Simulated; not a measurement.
**Screening in KLaMgWO6 (F-43m)**

Aim: the electronic dielectric constant of KLaMgWO6 (F-43m) by perturbation theory, a sum over states and the RPA step of G0W0.

Calculated with an electronic-structure code; linear response on PBE, plane waves, PAW.

### Step 1. The starting structure

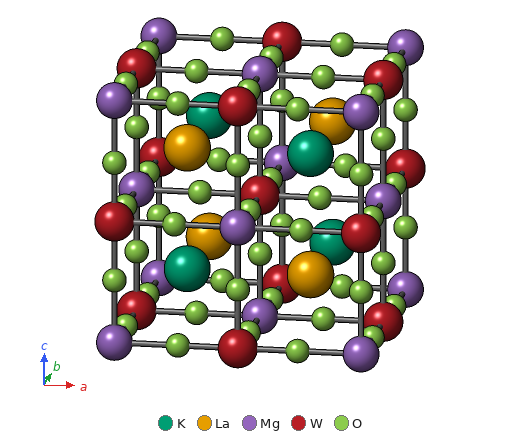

Start, viewed slightly off an axis; potassium teal, lanthanum orange, magnesium purple, tungsten red, oxygen green. This picture shows the conventional cell, with its axes. Some periodic images of atoms are drawn too.

As a file:

```cif
data_structure
_symmetry_space_group_name_H-M 'P 1'
_symmetry_Int_Tables_number 1
_cell_length_a 5.6518
_cell_length_b 5.6518
_cell_length_c 5.6518
_cell_angle_alpha 60.000
_cell_angle_beta 60.000
_cell_angle_gamma 60.000
_cell_volume 127.66
loop_
_atom_site_label
_atom_site_type_symbol
_atom_site_fract_x
_atom_site_fract_y
_atom_site_fract_z
_atom_site_occupancy
K1 K 0.75000 0.75000 0.75000 1
La2 La 0.25000 0.25000 0.25000 1
Mg3 Mg 0.00000 0.00000 0.00000 1
W4 W 0.50000 0.50000 0.50000 1
O5 O 0.74287 0.25713 0.25713 1
O6 O 0.25713 0.74287 0.74287 1
O7 O 0.74287 0.74287 0.25713 1
O8 O 0.25713 0.25713 0.74287 1
O9 O 0.25713 0.74287 0.25713 1
O10 O 0.74287 0.25713 0.74287 1
```

The cell and positions are those that the Materials Project relaxed with its own functionals (PBE, PBE+U or r2SCAN), kept fixed. Spin-orbit coupling is left out unless a step names it.

### Step 2. Response to a homogeneous field

ε∞ sets how strongly the crystal screens. Perturbation theory gives it with local fields and without a sum over empty bands.

This step: dielectric response by perturbation theory, PBE, plane waves, PAW; PAW set soft_1.

Input file input.yaml:

```yaml
crystal:
  lattice:
    - [0.0, 3.99643456, 3.99643456]
    - [3.99643456, 0.0, 3.99643456]
    - [3.99643456, 3.99643456, 0.0]
  atoms:
    - { symbol: K, position: [0.75, 0.75, 0.75] }
    - { symbol: La, position: [0.25, 0.25, 0.25] }
    - { symbol: Mg, position: [0.0, 0.0, 0.0] }
    - { symbol: W, position: [0.5, 0.5, 0.5] }
    - { symbol: O, position: [0.74286857, 0.25713143, 0.25713143] }
    - { symbol: O, position: [0.25713143, 0.74286857, 0.74286857] }
    - { symbol: O, position: [0.74286857, 0.74286857, 0.25713143] }
    - { symbol: O, position: [0.25713143, 0.25713143, 0.74286857] }
    - { symbol: O, position: [0.25713143, 0.74286857, 0.25713143] }
    - { symbol: O, position: [0.74286857, 0.25713143, 0.74286857] }
kpoints:
  mp_grid: { grid: [4, 4, 4] }
hamiltonian:
  xc: pbe
  pseudopotentials: { kind: paw, paw: { folder: soft_1 } }
scf:
  occupations: { method: fixed }
dielectric: {}
```

Command:

```sh
$ dft run input.yaml --threads 2 --pin off --max-ram 92160MiB --backend cuda --events-out ev --progress --plain --runs-dir out --devices 1 --max-vram 13GiB
```

Numbers of over 12 decimals in the logs are rounded to 6 here.

Output:

```text
GPUs: using 1 of 1 available (devices: 1).
Engine: dft, x86_64-unknown-linux-gnu
Pseudopotentials: kind: paw
Pseudopotential: K, paw, valence charge 9, recommended cutoff 420 eV (normal), soft_1/K.paw
Pseudopotential: La, paw, valence charge 11, recommended cutoff 420 eV (normal), soft_1/La.paw
Pseudopotential: Mg, paw, valence charge 10, recommended cutoff 420 eV (normal), soft_1/Mg.paw
Pseudopotential: W, paw, valence charge 14, recommended cutoff 420 eV (normal), soft_1/W.paw
Pseudopotential: O, paw, valence charge 6, recommended cutoff 420 eV (normal), soft_1/O.paw
Functional definition: PBE
  parameter kappa = 0.804
  parameter beta = 0.066725
  exchange = pbe_x(kappa = kappa, mu = beta*pi^2/3)
  correlation = pbe_c(beta = beta)
device memory: the entry about to start is reckoned to put 2.0 GiB on a device that reports 43.0 GiB free (of which the cap on the GPU budget leaves the run 13.0 GiB)
GPU FFT provider: cuFFT
GPU libraries: cuBLAS 13.8.2, cuFFT 12.4.0, cuSOLVER 12.3.4
Crystal: 10 atoms, lattice volume = 127.658 Å³
Basis set: ecut = 420 eV, 2445 PW (Γ), exchange–correlation on 80×80×80 points (8 copies of the dense FFT grid, shifted against one another)
Bands: 50, of which v1, the nominal top of the filled ones, is band 40 counted from 1 (39 counted from 0)
Symmetry: 24 space group operations
k-points: 18 of 64 (irreducible under 4 space group operations, time reversal used)
Non-local potential: K, projectors of the file, l = 0: 3, l = 1: 2, l = 2: 2
Non-local potential: La, projectors of the file, l = 0: 3, l = 1: 2, l = 2: 2, l = 3: 3
Non-local potential: Mg, projectors of the file, l = 0: 3, l = 1: 2, l = 2: 1
Non-local potential: W, projectors of the file, l = 0: 3, l = 1: 2, l = 2: 2, l = 3: 1
Non-local potential: O, projectors of the file, l = 0: 2, l = 1: 2, l = 2: 1
PAW form: soft (Blöchl's): semilocal exchange-correlation on the pseudo side does not see the compensation charge
PAW one-centre angular grid: K, 110 points (default); XC on 64 Gauss nodes
PAW one-centre angular grid: La, 590 points (default); XC on 64 Gauss nodes
PAW one-centre angular grid: Mg, 110 points (default); XC on 64 Gauss nodes
PAW one-centre angular grid: W, 590 points (default); XC on 64 Gauss nodes
PAW one-centre angular grid: O, 110 points (default); XC on 64 Gauss nodes
Initial density: superposition of atomic densities (chi_scale 0.1, normalization cell, long waves kept (reshape's long-wave potential 0.01 eV rms))
Initial wavefunctions: pseudopotential atomic-orbital guess
GPU buffer pool allocated for 64000 grid points (all kernels)
GPU transforms: local potential and band sums: pruned to the plane-wave sphere, on 40×40×40
Functional: x = pbe(κ = 0.804, μ = 0.219515), c = pbe(β = 0.066725)
SCF iter   1: F=—  HF=-23517.707119 eV  |F-HF|=—  |Δ(HF+E_count)|=         —  Δρ=8.22e-2  dr2=1.72e1  ethr=3.10e-3  ⟨swp⟩=4.0  Hψ=2902  notcnv=0  defer=54
preconditioner: auto → Resta (q_TF=auto, 2.524 Å⁻¹)  ε∞=7.1  [insulator: Δε(μ)=1.737 eV  Ē_g=10.280 eV  n_scr=26 (ndim 8)  ℏωp=25.5 eV  f_vac=0.000  ε∞_Penn≈7.1]
SCF iter   2: F=—  HF=-23513.959645 eV  |F-HF|=—  |Δ(HF+E_count)|=    3.75e0  Δρ=3.71e-2  dr2=2.18e0  ethr=3.10e-3  ⟨swp⟩=2.7  Hψ=1875  notcnv=0  defer=57
SCF iter   3: F=—  HF=-23513.545787 eV  |F-HF|=—  |Δ(HF+E_count)|=   4.14e-1  Δρ=1.29e-2  dr2=2.20e-1  ethr=2.73e-3  ⟨swp⟩=4.4  Hψ=2659  notcnv=0  defer=72
SCF iter   4: F=—  HF=-23513.536779 eV  |F-HF|=—  |Δ(HF+E_count)|=   9.01e-3  Δρ=5.96e-3  dr2=5.10e-2  ethr=2.76e-4  ⟨swp⟩=3.1  Hψ=1605  notcnv=0  defer=59
SCF iter   5: F=—  HF=-23513.536678 eV  |F-HF|=—  |Δ(HF+E_count)|=   1.01e-4  Δρ=2.18e-3  dr2=1.07e-2  ethr=6.38e-5  ⟨swp⟩=3.5  Hψ=1343  notcnv=0  defer=133
SCF iter   6: F=—  HF=-23513.535518 eV  |F-HF|=—  |Δ(HF+E_count)|=   1.16e-3  Δρ=5.05e-4  dr2=6.61e-4  ethr=1.33e-5  ⟨swp⟩=2.3  Hψ=1302  notcnv=0  defer=126
SCF iter   7: F=—  HF=-23513.535344 eV  |F-HF|=—  |Δ(HF+E_count)|=   1.74e-4  Δρ=1.58e-4  dr2=6.97e-5  ethr=8.26e-7  ⟨swp⟩=2.7  Hψ=1493  notcnv=0  defer=137
SCF iter   8: F=—  HF=-23513.535280 eV  |F-HF|=—  |Δ(HF+E_count)|=   6.37e-5  Δρ=3.68e-5  dr2=3.33e-6  ethr=8.71e-8  ⟨swp⟩=2.2  Hψ=1422  notcnv=0  defer=136
SCF iter   9: F=—  HF=-23513.535362 eV  |F-HF|=—  |Δ(HF+E_count)|=   8.18e-5  Δρ=1.38e-5  dr2=4.96e-7  ethr=4.17e-9  ⟨swp⟩=2.1  Hψ=1559  notcnv=0  defer=70
SCF iter  10: F=—  HF=-23513.535362 eV  |F-HF|=—  |Δ(HF+E_count)|=   3.20e-9  Δρ=2.85e-6  dr2=1.49e-8  ethr=6.19e-10  ⟨swp⟩=2.0  Hψ=1500  notcnv=0  defer=70
SCF iter  11: F=—  HF=-23513.535362 eV  |F-HF|=—  |Δ(HF+E_count)|=   8.08e-9  Δρ=1.14e-6  dr2=1.93e-9  ethr=1.86e-11  ⟨swp⟩=2.0  Hψ=1546  notcnv=0  defer=70
SCF iter  12: F=—  HF=-23513.535362 eV  |F-HF|=—  |Δ(HF+E_count)|=  7.93e-10  Δρ=4.07e-7  dr2=1.69e-10  ethr=2.41e-12  ⟨swp⟩=2.0  Hψ=1557  notcnv=0  defer=70
SCF iter  13: F=-23513.535362 eV  HF=-23513.535362 eV  |F-HF|=3.64e-11  |Δ(HF+E_count)|=  1.09e-11  Δρ=2.04e-7  dr2=5.13e-11  ethr=1.00e-12  ⟨swp⟩=9.4  Hψ=3459  notcnv=0
SCF 1 converged in 13 iterations: F = -23513.535362 eV  dr2 = 5.13e-11
  greatest PAW one-centre occupation: 1.000 electrons in one spin orbital (limit 2), on the Mg atom at site 2 (counted from 0), in its partial waves of l = 0
the response reads at least the filled bands of the reference SCF and the lowest empty band at each k-point, and that SCF's band table does not vouch for those bands. The notice of the band table in this run's record says why
device memory: the entry about to start is reckoned to put 0.8 GiB on a device that reports 42.9 GiB free (of which the cap on the GPU budget leaves the run 13.0 GiB)
NSCF: frozen V_eff on 1 k-points
device memory: the entry about to start is reckoned to put 0.1 GiB on a device that reports 42.9 GiB free (of which the cap on the GPU budget leaves the run 13.0 GiB)
device memory: the entry about to start is reckoned to put 1.4 GiB on a device that reports 42.9 GiB free (of which the cap on the GPU budget leaves the run 13.0 GiB)
DFPT response loops at Γ: preconditioner auto → Resta (q_TF=auto, 2.524 Å⁻¹)  ε∞=4.9 (no band partly filled); β = 1.00, the filter's whole step (`scf.mixing.beta` (0.50) is not read by the response loops at its default; to damp them type it under 1.00, their step now; it binds the ground state too); Broyden in place of MSR1
── the response to a field inside a basis, on 4×4×4 k-points: an SCF that follows is theirs, and a resumed run solves both again ──
device memory: the entry about to start is reckoned to put 0.3 GiB on a device that reports 46.9 GiB free (of which the cap on the GPU budget leaves the run 13.0 GiB)
GPU FFT provider: cuFFT
GPU libraries: cuBLAS 13.8.2, cuFFT 12.4.0, cuSOLVER 12.3.4
Bands: 41, of which v1, the nominal top of the filled ones, is band 40 counted from 1 (39 counted from 0)
k-points: 10 of 64 (irreducible under 6 space group operations, time reversal used)
Initial density: handed on by an earlier stage of this run
Initial wavefunctions: pseudopotential atomic-orbital guess (no wavefunctions were taken with the density)
GPU buffer pool allocated for 64000 grid points (all kernels)
GPU transforms: band sums: pruned to the plane-wave sphere, on 40×40×40
Eigensolver: Dense (10 Hₖ)
SCF iter   1: F=—  HF=-23513.311348 eV  |F-HF|=—  |Δ(HF+E_count)|=         —  Δρ=5.55e-4  dr2=1.03e-4  ethr=1.00e-1
preconditioner: auto → Resta (q_TF=auto, 2.524 Å⁻¹)  ε∞=7.3  [insulator: Δε(μ)=2.648 eV  Ē_g=10.139 eV  n_scr=26 (ndim 8)  ℏωp=25.5 eV  f_vac=0.002  ε∞_Penn≈7.3]
SCF iter   2: F=—  HF=-23513.311429 eV  |F-HF|=—  |Δ(HF+E_count)|=   8.14e-5  Δρ=3.04e-4  dr2=4.06e-5  ethr=1.28e-7
SCF iter   3: F=—  HF=-23513.311471 eV  |F-HF|=—  |Δ(HF+E_count)|=   4.24e-5  Δρ=1.14e-4  dr2=1.18e-5  ethr=5.07e-8
SCF iter   4: F=—  HF=-23513.311470 eV  |F-HF|=—  |Δ(HF+E_count)|=   1.19e-6  Δρ=2.06e-5  dr2=4.03e-7  ethr=1.48e-8
SCF iter   5: F=-23513.311471 eV  HF=-23513.311471 eV  |F-HF|=2.65e-8  |Δ(HF+E_count)|=   3.41e-7  Δρ=5.38e-6  dr2=4.09e-8  ethr=5.04e-10
SCF 1 converged in 5 iterations: F = -23513.311471 eV  dr2 = 4.09e-8
device memory: the entry about to start is reckoned to put 0.1 GiB on a device that reports 45.6 GiB free (of which the cap on the GPU budget leaves the run 12.9 GiB)
device memory: the entry about to start is reckoned to put 1.7 GiB on a device that reports 46.2 GiB free (of which the cap on the GPU budget leaves the run 12.8 GiB)
DFPT response loops at Γ: preconditioner auto → Resta (q_TF=auto, 2.524 Å⁻¹)  ε∞=4.8 (no band partly filled); β = 1.00, the filter's whole step (`scf.mixing.beta` (0.50) is not read by the response loops at its default; to damp them type it under 1.00, their step now; it binds the ground state too); Broyden in place of MSR1
SCF converged after 13 iterations
Free energy (F): -23513.535362 eV
Harris-Foulkes:  -23513.535362 eV  (|F-HF|=3.64e-11)
Internal energy: -23513.535362 eV  (E = F + TS)
E sigma→0 (E₀):  -23513.535362 eV
Fermi energy:    9.110922 eV
--- Per-component energies (eV) ---
  E_band       = -588.864300
  E_kinetic    = 1937.434009
  E_local      = -5239.686665  (includes V_loc(G=0)·N_el)
  E_nonlocal   = 583.500469
  E_hartree    = 1910.628992
  E_xc         = -1003.172726
  E_vxc        = -1125.381311  (∫ρ·V_xc dr)
  E_paw        = -16052.233443  (= ΣΔE_a)
  E_vpaw       = -565.993783  (= ΣTr[D̂ρ^β])
  E_aug_tail   = 0.004767  (compensation charges beyond the density's cutoff)
  E_ewald      = -5650.010765
  E_smearing   = -0.000000  (= −TS)
  E_closure    = 0.000000  (closes the sum)
  Σ components = -23513.535362   (vs F -23513.535362, Δ=0.00e0)
--- Band table (eV; the first three rows and the last of 18) ---
  k-point 0: bands = [... 36 lower, 8.6172, 9.1109, 9.1109, 9.1109, 11.8624, 11.8624, 11.8624, 12.3522, ... 6 higher]
  k-point 1: bands = [... 36 lower, 8.4955, 8.8179, 8.8179, 8.9702, 11.9704, 12.0478, 12.0478, 12.3413, ... 6 higher]
  k-point 2: bands = [... 36 lower, 8.3038, 8.5377, 8.5377, 8.7910, 12.0397, 12.1326, 12.1326, 12.3359, ... 6 higher]
  k-point 17: bands = [... 36 lower, 7.9633, 8.0084, 8.5158, 8.7531, 12.0032, 12.2586, 12.2680, 12.2914, ... 6 higher]
--- Dielectric response (ions clamped): 3 representative field directions + reference, inside a basis on a mesh of 64 k-points (Σ response iterations 15) ---
  ε∞ (high-frequency dielectric tensor):
        4.870194    -0.000000    -0.000000
       -0.000000     4.870194     0.000000
       -0.000000     0.000000     4.870194
  Born effective charges Z* (e; rows j = field, columns β = displacement):
    site 0:
         1.16784   -0.00000   -0.00000
        -0.00000    1.16784    0.00000
         0.00000    0.00000    1.16784
    site 1:
         4.56399   -0.00000    0.00000
        -0.00000    4.56399    0.00000
        -0.00000    0.00000    4.56399
    site 2:
         2.81070   -0.00000   -0.00000
        -0.00000    2.81070    0.00000
        -0.00000    0.00000    2.81070
    site 3:
         6.68941   -0.00000   -0.00000
        -0.00000    6.68941    0.00000
        -0.00000    0.00000    6.68941
    site 4:
        -3.72952    0.00000    0.00000
        -0.00000   -1.94323   -0.41724
         0.00000   -0.41724   -1.94323
    site 5:
        -3.72952   -0.00000   -0.00000
         0.00000   -1.94323    0.41724
        -0.00000    0.41724   -1.94323
    site 6:
        -1.94323    0.41724    0.00000
         0.41724   -1.94323   -0.00000
         0.00000   -0.00000   -3.72952
    site 7:
        -1.94323   -0.41724   -0.00000
        -0.41724   -1.94323    0.00000
         0.00000   -0.00000   -3.72952
    site 8:
        -1.94323   -0.00000   -0.41724
        -0.00000   -3.72952   -0.00000
        -0.41724   -0.00000   -1.94323
    site 9:
        -1.94323   -0.00000    0.41724
         0.00000   -3.72952   -0.00000
         0.41724    0.00000   -1.94323
  Z* charge neutrality: 5.965e-3 e pre-enforcement
  solved inside a basis spanned on kpoints, on 4×4×4 k-points, its susceptibility summed on 8×8×8: ε∞ is read to err by 2.1e-2, Z* by 2.5e-2 e (field_mesh: kpoints solves on kpoints); Z* is corrected for what the basis lacks
```

Run time: 25 s. Hardware: 1 × NVIDIA H100 80GB HBM3 (shared by 6 runs) with 2 threads of AMD EPYC 7R13 (Zen 3), shared host; peak memory 1.5 GiB; 35 s of CPU time.

In the SCF lines HF is the Harris–Foulkes energy and dr2 the Hartree energy of the density residual, in eV; the loop may stop once dr2 is under the threshold and the program's other checks hold. Hψ counts applications of the Hamiltonian.

This step gave:

```
stated error of ε∞ : 0.021
```

One over ε∞ averages 0.21, somewhat under the quarter of exact exchange in PBE0.

High-frequency dielectric tensor:

```
4.87 0.00 0.00
0.00 4.87 0.00
0.00 0.00 4.87
```

Born effective charge (e), principal values of the symmetric part by kind of site:

```tsv
atom	atoms with these values	low	middle	high	mean
K1	1	1.17	1.17	1.17	1.17
La2	1	4.56	4.56	4.56	4.56
Mg3	1	2.81	2.81	2.81	2.81
W4	1	6.69	6.69	6.69	6.69
O5	6	-3.73	-2.36	-1.53	-2.54
```

In full for K1:

```
1.17 0.00 0.00
0.00 1.17 0.00
0.00 0.00 1.17
```

### Step 3. Independent-particle spectrum

The independent-particle spectrum shows where the oscillator strength lies, before excitons and local fields.

This step: independent-particle optics on PBE, plane waves, PAW; PAW set soft_1.

Changes to input.yaml since step 2:

```diff
@@ -17,3 +17,3 @@
 kpoints:
-  mp_grid: { grid: [4, 4, 4] }
+  mp_grid: { grid: [6, 6, 6] }
 hamiltonian:
@@ -23,2 +23,4 @@
   occupations: { method: fixed }
-dielectric: {}
+  n_extra_bands: 87
+output:
+  optics: { e_range: [0, 25], de: 0.1, sigma: 0.2 }
```

Output:

```text
[...]
GPUs: using 1 of 1 available (devices: 1).
[...]
GPU FFT provider: cuFFT
GPU libraries: cuBLAS 13.8.2, cuFFT 12.4.0, cuSOLVER 12.3.4
Crystal: 10 atoms, lattice volume = 127.658 Å³
Basis set: ecut = 420 eV, 2445 PW (Γ)
Bands: 127, of which v1, the nominal top of the filled ones, is band 40 counted from 1 (39 counted from 0)
Symmetry: 24 space group operations
[...]
k-points: 16 of 216 (time reversal used)
[...]
GPU buffer pool allocated for 64000 grid points (all kernels)
[...]
SCF iter   1: F=—  HF=-23517.707960 eV  |F-HF|=—  |Δ(HF+E_count)|=         —  Δρ=8.22e-2  dr2=1.71e1  ethr=3.10e-3  ⟨swp⟩=4.0  Hψ=7270  notcnv=0  defer=1289
[...]
SCF iter  12: F=-23513.536637 eV  HF=-23513.536637 eV  |F-HF|=0.00e0  |Δ(HF+E_count)|=  7.28e-12  Δρ=5.61e-8  dr2=2.70e-12  ethr=1.00e-12  ⟨swp⟩=12.4  Hψ=15429  notcnv=0
SCF 1 converged in 12 iterations: F = -23513.536637 eV  dr2 = 2.70e-12
[...]
Optics k sum: 0 of 16 k-points
Optics k sum: 1 of 16 k-points
[...]
Optics k sum: 16 of 16 k-points
[...]
SCF converged after 12 iterations
Free energy (F): -23513.536637 eV
[...]
Internal energy: -23513.536637 eV  (E = F + TS)
E sigma→0 (E₀):  -23513.536637 eV
Fermi energy:    9.110438 eV
[...]
--- Band table (eV; the first three rows and the last of 16) ---
  k-point 0: bands = [... 36 lower, 8.6167, 9.1104, 9.1104, 9.1104, 11.8625, 11.8625, 11.8625, 12.3520, ... 83 higher]
  k-point 1: bands = [... 36 lower, 8.5562, 8.9649, 8.9649, 9.0430, 11.9221, 11.9720, 11.9720, 12.3456, ... 83 higher]
  k-point 2: bands = [... 36 lower, 8.4214, 8.6701, 8.6701, 8.8876, 12.0089, 12.0993, 12.0993, 12.3379, ... 83 higher]
  k-point 15: bands = [... 36 lower, 7.9005, 8.1453, 8.3497, 8.8883, 11.8808, 12.2708, 12.2764, 12.2877, ... 83 higher]
```

Run time: 13 s. Hardware: 1 × NVIDIA H100 80GB HBM3 (shared by 6 runs) with 2 threads; peak memory 1.9 GiB.

Numbers from this step:

* ε∞ without local fields (xx, yy, zz): 5.606, 5.606, 5.606
* electrons in the f-sum (xx, yy, zz): 55.10, 55.10, 55.10
* bands in the explicit sum (the static value is completed to all bands): 127

The sum gives ε∞ = 5.61 without local fields.

(Part 1 of 2 ends here.)

[Paths, hosts, dates, memory and timing lines, banners, echoed tables and standing remarks are left out of the program output.]

[Logs are printed without paths, hosts, clocks, repeated set-up lines and the standing remarks that a program may print on its own settings, such as how far it seeks lower states.]

[Runs of the session that timed out or met a known fault of the program may be left out.]

[Cells called generated may have been cut or substituted from an entry of the Crystallography Open Database or the Materials Project.]

[Hosts, paths, dates, database ids (printed as entryN), source tags and the programs' standing remarks are cut or masked in the printed files.]
